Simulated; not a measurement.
# BaF2 (Frankdicksonite, Fm-3m): heat capacity C_V against temperature, fitted and tested on a withheld row

System: BaF2 (Frankdicksonite, Fm-3m), 1 Ba and 2 F in the cell. Cell as run: a = 4.274, b = 4.274, c = 4.274 Å, angles 60.0, 60.0, 60.0°, 3 atoms. From the study “BaF2 (Frankdicksonite, Fm-3m): from the cell to its phonons”.

Method: DFT LDA, scalar-relativistic, plane waves, PAW; PAW set soft_1. Settings shared by all rows: cutoff 420 eV, 8×8×8 k-mesh, 4×4×4 q-mesh, fixed occupations, PAW set soft 1. The program's warnings: phonon interpolation lacks quadrupole term. Without the field, the optical modes at Γ span 200 to 255 cm⁻¹. With the macroscopic field of the longitudinal modes the top of the zone-centre spectrum lies at 353 cm⁻¹, against 255 cm⁻¹ without it. Spin-orbit coupling is left out, which can matter for the heavy elements here. These are harmonic frequencies at zero temperature: anharmonic shifts, linewidths and thermal expansion are left out.

Harmonic thermodynamic functions per atom, from the density of states. Interpolated from a 4×4×4 q mesh.

Computed values, one withheld:

| temperature (K) | heat capacity C_V (J/mol-atom/K) |
| --- | --- |
| 0 | 0.00 |
| 50 | 5.57 |
| 100 | 13.99 |
| 200 | 21.04 |
| 300 | 23.06 |
| 400 | 23.85 |
| 500 | ? |
| 600 | 24.45 |
| 700 | 24.58 |
| 800 | 24.66 |
| 900 | 24.72 |
| 1000 | 24.76 |

Q: Choose a law, fit it, and give the withheld heat capacity C_V (temperature = 500 K).

**Law.** At high temperature the harmonic heat capacity approaches 3R as C_V = 3R (1 − Θ²/20T² + b/T⁴), a parabola in 1/T², with Θ the second-moment Debye temperature. Only rows above 0.85 × 3R are used. In symbols, C_V = c0 + c1 w + c2 w², w = 10⁴/T², with heat capacity C_V in J/mol-atom/K.

**Fit.** Least squares on 7 rows gives c0 = 24.9415, c1 = -18.0637 and c2 = 10.1325.

| temperature (K) | w | computed | fit | computed − fit |
| --- | --- | --- | --- | --- |
| 300 | 0.11111 | 23.06 | 23.060 | 0.000 |
| 400 | 0.0625 | 23.85 | 23.852 | -0.002 |
| 600 | 0.027778 | 24.45 | 24.448 | 0.002 |
| 700 | 0.020408 | 24.58 | 24.577 | 0.003 |
| 800 | 0.015625 | 24.66 | 24.662 | -0.002 |
| 900 | 0.012346 | 24.72 | 24.720 | 0.000 |
| 1000 | 0.01 | 24.76 | 24.762 | -0.002 |

The intercept, 24.94, stands against 3R = 24.94 J/(mol K). From the linear term, Θ = √(−20 × 10⁴ c1 / c0) = 381 K.

**Prediction.** At temperature = 500 K, w = 0.04, so the law predicts 24.235 J/mol-atom/K. The computed value is 24.23 J/mol-atom/K, within one unit of its last digit of the prediction. The row lies between fitted rows, so this is an interpolation. The miss is of the size of the rounding of the printed values.

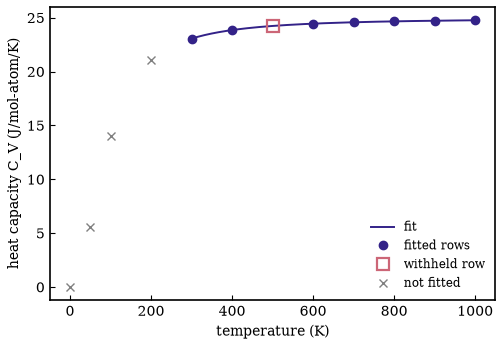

The rows, the fitted law and the withheld row.

Run time: 71 s on 4 threads of Intel Xeon Platinum 8488C (Sapphire Rapids), shared host (DFPT phonons, LDA, BaF2, 3 atoms, k-mesh 8×8×8, cutoff 420 eV, q-mesh 4×4×4).

[Hosts, paths, dates, database ids (printed as entryN), source tags and the programs' standing remarks are cut or masked in the printed files.]
